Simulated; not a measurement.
# C₂H₄FGaSi: single points with varied inputs

How do the results and run time of C₂H₄FGaSi respond when the settings are drawn wide?

The runs use an electronic-structure code, Gaussian basis; the settings change from run to run.

### Step 1. The molecule

The geometry comes from an earlier relaxation with PBE0-D4 in a triple-zeta def2 set; it is a stationary point, not always the lowest conformer.

9 atoms, charge 0, spin multiplicity 1.

Atoms are counted from 1 here; the program's logs count them from 0.

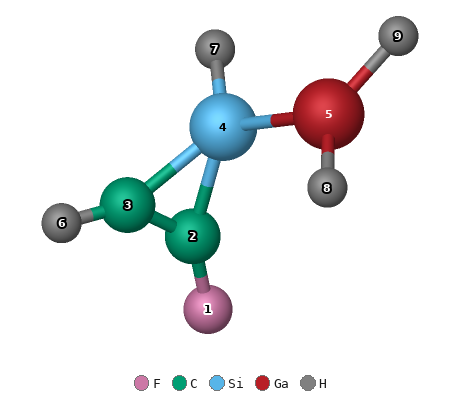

The structure; fluorine pink, carbon teal, silicon blue, gallium red, hydrogen grey; atoms are numbered from 1 in the order of the file.

### Step 2. BLYP/cc-pVTZ-DK

Set apart from the defaults: density fitting with def2-universal-jkfit, D3(BJ) with three-body dispersion.

Input file in.yaml:

```yaml
crystal:
  periodic: [false, false, false]
  atoms:
    - {symbol: F, position_ang: [0.269735, -2.527705, 1.267333]}
    - {symbol: C, position_ang: [0.538002, -1.308790, 0.836180]}
    - {symbol: C, position_ang: [1.534478, -0.714643, 0.222499]}
    - {symbol: Si, position_ang: [0.135339, 0.446816, 0.595164]}
    - {symbol: Ga, position_ang: [-1.422029, 1.099871, -1.121260]}
    - {symbol: H, position_ang: [2.515077, -0.932289, -0.176362]}
    - {symbol: H, position_ang: [0.290719, 1.359390, 1.766776]}
    - {symbol: H, position_ang: [-1.432123, 0.286714, -2.465010]}
    - {symbol: H, position_ang: [-2.429199, 2.290635, -0.925300]}
basis:
  gaussian: {orbitals: cc-pVTZ-DK, fitting: {mean_field: def2-universal-jkfit}}
hamiltonian: {xc: {name: BLYP}, dispersion: d3bjatm}
output: {forces: true}
```

Command:

```console
> dft run in.yaml --threads 4 --pin off --events-out ev --progress --plain --max-ram 10444MiB
```

Standard output:

```text
Functional definition: BLYP
  name "BLYP"
  cite "Becke, Phys. Rev. A 38, 3098 (1988) doi:10.1103/PhysRevA.38.3098"
  cite "Lee, Yang & Parr, Phys. Rev. B 37, 785 (1988) doi:10.1103/PhysRevB.37.785"
  parameter beta = 0.0042
  parameter a = 0.04918
  parameter b = 0.132
  parameter c = 0.2533
  parameter d = 0.349
  exchange = b88_x(beta = beta)
  correlation = lyp_c(a = a, b = b, c = c, d = d)
693 factors; integrals over basis functions are off by at most 1.2e0 eV
mean field evaluation 1: about -65638.2456 eV, gradient 7.4e1 eV
mean field evaluation 2: about -65538.8491 eV, gradient 1.7e2 eV
mean field evaluation 4: about -65647.4231 eV, gradient 3.4e1 eV
mean field evaluation 8: about -65650.2797 eV, gradient 3.4e-1 eV
mean field evaluation 16: about -65650.2762 eV, gradient 1.1e-4 eV
mean field -65650.27616884 eV, -2412.6031498494 hartree, gradient 3.5e-5 eV, S^2 0.000000; 0 other end points of the search recorded, 0 dependent functions left out
the calculation of the forces begins
reference -65650.27655988 eV, -2412.6031642199 hartree; 35, 35 occupied and 188, 188 virtual orbitals, 693 factors
Total energy: -65650.70598624 eV, -2412.6189453477 hartree
Relativity: scalar
Atom 0 at     0.269735    -2.527705     1.267333 Å, force    -0.263496    -1.041322     0.383623 eV/Å
Atom 1 at     0.538002    -1.308790     0.836180 Å, force     0.079185     0.281569    -0.107322 eV/Å
Atom 2 at     1.534478    -0.714643     0.222499 Å, force     0.557912    -0.078013    -0.236779 eV/Å
Atom 3 at     0.135339     0.446816     0.595164 Å, force    -0.433397     0.731534    -0.024319 eV/Å
Atom 4 at    -1.422029     1.099871    -1.121260 Å, force    -0.035721     0.037693    -0.039405 eV/Å
Atom 5 at     2.515077    -0.932289    -0.176362 Å, force     0.113023    -0.006853    -0.049139 eV/Å
Atom 6 at     0.290719     1.359390     1.766776 Å, force     0.010897     0.074629     0.093637 eV/Å
Atom 7 at    -1.432123     0.286714    -2.465010 Å, force    -0.007749    -0.008263    -0.012071 eV/Å
Atom 8 at    -2.429199     2.290635    -0.925300 Å, force    -0.020655     0.009026    -0.008226 eV/Å
Dipole moment:     0.093945     0.179804    -0.091771 e Å
```

Run time: 2.5 s. Hardware: 4 threads of Arm Neoverse V1, shared host; peak memory 0.3 GiB.

Largest force 1.141 eV/Å, dipole 1.07 D.

### Step 3. B3LYP/cc-pVTZ

Options: relativity set to none, high accuracy.

in.yaml: that of step 2 with these lines changed.

```diff
@@ -13,4 +13,5 @@
 basis:
-  gaussian: {orbitals: cc-pVTZ-DK, fitting: {mean_field: def2-universal-jkfit}}
-hamiltonian: {xc: {name: BLYP}, dispersion: d3bjatm}
+  gaussian: {orbitals: cc-pVTZ}
+hamiltonian: {xc: {name: B3LYP}, pseudopotentials: {relativity: none}}
+accuracy: high
 output: {forces: true}
```

Same command.

Standard output:

```text
Functional definition: B3LYP
  name "B3LYP"
  cite "Stephens, Devlin, Chabalowski & Frisch, J. Phys. Chem. 98, 11623 (1994) doi:10.1021/j100096a001"
  cite "Becke, Phys. Rev. A 38, 3098 (1988) doi:10.1103/PhysRevA.38.3098"
  cite "Lee, Yang & Parr, Phys. Rev. B 37, 785 (1988) doi:10.1103/PhysRevB.37.785"
  cite "Vosko, Wilk & Nusair, Can. J. Phys. 58, 1200 (1980) doi:10.1139/p80-159"
  parameter a0 = 0.2
  parameter ax = 0.72
  parameter ac = 0.81
  exchange = (1 - a0 - ax)*slater_x + ax*b88_x + a0*exact_x
  correlation = (1 - ac)*vwn_rpa_c + ac*lyp_c
3813 factors; integrals over basis functions are off by at most 7.9e-9 eV
mean field evaluation 1: about -65106.2625 eV, gradient 5.9e1 eV
mean field evaluation 2: about -65067.7666 eV, gradient 1.1e2 eV
mean field evaluation 4: about -65113.4310 eV, gradient 1.3e1 eV
mean field evaluation 8: about -65113.9580 eV, gradient 1.5e0 eV
mean field evaluation 16: about -65113.9621 eV, gradient 4.3e-4 eV
mean field -65113.96208793 eV, -2392.8939709029 hartree, gradient 2.1e-8 eV, S^2 0.000000; 0 other end points of the search recorded, 0 dependent functions left out
the calculation of the forces begins
reference -65113.96213345 eV, -2392.8939725756 hartree; 35, 35 occupied and 188, 188 virtual orbitals, 3813 factors
Total energy: -65113.96213345 eV, -2392.8939725756 hartree
Atom 0 at     0.269735    -2.527705     1.267333 Å, force    -0.089002    -0.431112     0.150691 eV/Å
Atom 1 at     0.538002    -1.308790     0.836180 Å, force     0.215094     0.209115    -0.139906 eV/Å
Atom 2 at     1.534478    -0.714643     0.222499 Å, force     0.196285    -0.192301    -0.033137 eV/Å
Atom 3 at     0.135339     0.446816     0.595164 Å, force    -0.140003     0.349859     0.103614 eV/Å
Atom 4 at    -1.422029     1.099871    -1.121260 Å, force    -0.085135     0.057443    -0.081736 eV/Å
Atom 5 at     2.515077    -0.932289    -0.176362 Å, force    -0.068434     0.007600     0.031973 eV/Å
Atom 6 at     0.290719     1.359390     1.766776 Å, force    -0.006836    -0.006603    -0.012964 eV/Å
Atom 7 at    -1.432123     0.286714    -2.465010 Å, force    -0.009572     0.000931    -0.008553 eV/Å
Atom 8 at    -2.429199     2.290635    -0.925300 Å, force    -0.012397     0.005067    -0.009982 eV/Å
Dipole moment:     0.074448     0.233977    -0.117763 e Å
```

Wall time 20 s (4 threads of Arm Neoverse V1, shared host); peak memory 1.4 GiB.

Largest force 0.465 eV/Å, dipole 1.31 D.

### Step 4. r2SCAN/def2-mTZVPP

This run has unrestricted orbitals.

in.yaml: that of step 3 with these lines changed.

```diff
@@ -13,5 +13,4 @@
 basis:
-  gaussian: {orbitals: cc-pVTZ}
-hamiltonian: {xc: {name: B3LYP}, pseudopotentials: {relativity: none}}
-accuracy: high
-output: {forces: true}
+  gaussian: {orbitals: def2-mTZVPP}
+magnetization: {spin_polarized: true, initial_magnetization: 0}
+hamiltonian: {xc: {name: r2SCAN}}
```

Same command.

Standard output:

```text
Functional definition: r2SCAN
  name "r2SCAN"
  cite "Furness, Kaplan, Ning, Perdew & Sun, J. Phys. Chem. Lett. 11, 8208 (2020) doi:10.1021/acs.jpclett.0c02405"
  cite "Furness, Kaplan, Ning, Perdew & Sun, J. Phys. Chem. Lett. 11, 9248 (2020) doi:10.1021/acs.jpclett.0c03077"
  parent r2scan
  parameter k0 = 0.174
  parameter k1 = 0.065
  parameter a1 = 4.9479
  exchange = r2scan_x(k0 = k0, k1 = k1, a1 = a1)
  correlation = r2scan_c
1371 factors; their error is unknown
mean field evaluation 1: about -65099.0375 eV, gradient 4.4e1 eV
mean field evaluation 2: about -65031.6657 eV, gradient 9.7e1 eV
mean field evaluation 4: about -65106.4706 eV, gradient 1.4e1 eV
mean field evaluation 8: about -65107.4853 eV, gradient 1.4e-1 eV
mean field evaluation 16: about -65107.4536 eV, gradient 1.1e-3 eV
mean field -65107.45359758 eV, -2392.6547882940 hartree, gradient 2.9e-5 eV, S^2 0.000000; 0 other end points of the search recorded, 0 dependent functions left out
reference -65107.45361451 eV, -2392.6547889163 hartree; 35, 35 occupied and 110, 110 virtual orbitals, 1371 factors
Total energy: -65107.45361451 eV, -2392.6547889163 hartree
```

Run time: 6 s. Hardware: 4 threads of Arm Neoverse V1, shared host; peak memory 0.29 GiB.

⟨S²⟩ 0.000.

### Step 5. B97M-V/pcseg-2

Set apart from the defaults: multiplicity 3.

in.yaml: that of step 4 with these lines changed.

```diff
@@ -13,4 +13,4 @@
 basis:
-  gaussian: {orbitals: def2-mTZVPP}
-magnetization: {spin_polarized: true, initial_magnetization: 0}
-hamiltonian: {xc: {name: r2SCAN}}
+  gaussian: {orbitals: pcseg-2}
+magnetization: {spin_polarized: true, initial_magnetization: 2}
+hamiltonian: {xc: {name: B97M-V}}
```

Launched as before.

Standard output:

```text
Functional definition: B97M-V
  name "B97M-V"
  cite "Mardirossian & Head-Gordon, J. Chem. Phys. 142, 074111 (2015) doi:10.1063/1.4907719"
  cite "Becke, J. Chem. Phys. 107, 8554 (1997) doi:10.1063/1.475007"
  cite "Vydrov & Van Voorhis, J. Chem. Phys. 133, 244103 (2010) doi:10.1063/1.3521275"
  # Of w^i u^j: cxij and so on, Table III.
  parameter cx00 = 1.000
  parameter cx01 = 1.308
  parameter cx02 = 1.901
  parameter cx10 = 0.416
  parameter cx11 = 3.070
  parameter css00 = 1.000
  parameter css02 = -1.855
  parameter css10 = -5.668
  parameter css32 = -20.497
  parameter css42 = -20.364
  parameter cos00 = 1.000
  parameter cos01 = 1.573
  parameter cos03 = -6.298
  parameter cos10 = 2.535
  parameter cos32 = -6.427
  parameter b = 6.0
  parameter c = 0.01
  gx(w, u) = cx00 + cx01*u + cx02*u^2 + (cx10 + cx11*u)*w
  gss(w, u) = css00 + css02*u^2 + css10*w + (css32*w^3 + css42*w^4)*u^2
  gos(w, u) = cos00 + cos01*u + cos03*u^3 + cos10*w + cos32*w^3*u^2
  exchange = spin_sum(e_x_unif_s*gx(b97_w, b97_u_x))
  correlation = spin_sum(e_c_pw_mod_same_spin*gss(b97_w, b97_u_same))
      + integral(e_c_pw_mod_opposite_spin*gos(b97_w_opposite, b97_u_opposite)) + vv10(b, c)
1319 factors; their error is unknown
mean field evaluation 1: about -65075.3271 eV, gradient 5.8e1 eV
mean field evaluation 2: about -64869.7193 eV, gradient 1.5e2 eV
mean field evaluation 4: about -65092.7864 eV, gradient 2.0e1 eV
mean field evaluation 8: about -65095.8741 eV, gradient 3.4e-1 eV
mean field evaluation 16: about -65095.8210 eV, gradient 4.5e-3 eV
mean field evaluation 32: about -65094.7074 eV, gradient 7.8e0 eV
mean field -65095.82103379 eV, -2392.2272994596 hartree, gradient 6.8e-5 eV, S^2 2.003839; 6 other end points of the search recorded, 0 dependent functions left out
reference -65095.82112168 eV, -2392.2273026894 hartree; 36, 34 occupied and 187, 189 virtual orbitals, 1319 factors
Total energy: -65095.82112168 eV, -2392.2273026894 hartree
```

Wall time 27 s (4 threads of Arm Neoverse V1, shared host); peak memory 0.64 GiB.

⟨S²⟩ 2.004.

### Step 6. SVWN5/def2-mTZVP

This run has density fitting with cc-pVTZ-jkfit.

in.yaml: that of step 5 with these lines changed.

```diff
@@ -13,4 +13,3 @@
 basis:
-  gaussian: {orbitals: pcseg-2}
-magnetization: {spin_polarized: true, initial_magnetization: 2}
-hamiltonian: {xc: {name: B97M-V}}
+  gaussian: {orbitals: def2-mTZVP, fitting: {mean_field: cc-pVTZ-jkfit}}
+hamiltonian: {xc: {name: SVWN5}}
```

The command is unchanged.

Standard output:

```text
Functional definition: SVWN5
  name "SVWN5"
  cite "Dirac, Proc. Camb. Phil. Soc. 26, 376 (1930) doi:10.1017/S0305004100016108"
  cite "Slater, Phys. Rev. 81, 385 (1951) doi:10.1103/PhysRev.81.385"
  cite "Vosko, Wilk & Nusair, Can. J. Phys. 58, 1200 (1980) doi:10.1139/p80-159"
  exchange = slater_x
  correlation = vwn5_c
685 factors; integrals over basis functions are off by at most 1.8e-1 eV
mean field evaluation 1: about -64948.3704 eV, gradient 7.7e1 eV
mean field evaluation 2: about -64848.6244 eV, gradient 1.7e2 eV
mean field evaluation 4: about -64957.3602 eV, gradient 3.5e1 eV
mean field evaluation 8: about -64960.4397 eV, gradient 3.2e-1 eV
mean field evaluation 16: about -64960.4369 eV, gradient 3.6e-5 eV
mean field -64960.43687367 eV, -2387.2520233420 hartree, gradient 3.6e-5 eV, S^2 0.000000; 0 other end points of the search recorded, 0 dependent functions left out
reference -64960.43691628 eV, -2387.2520249078 hartree; 35, 35 occupied and 92, 92 virtual orbitals, 685 factors
Total energy: -64960.43691628 eV, -2387.2520249078 hartree
```

It took 0.6 s on 4 threads of Arm Neoverse V1, shared host.

(Continued in part 2 of 2.)
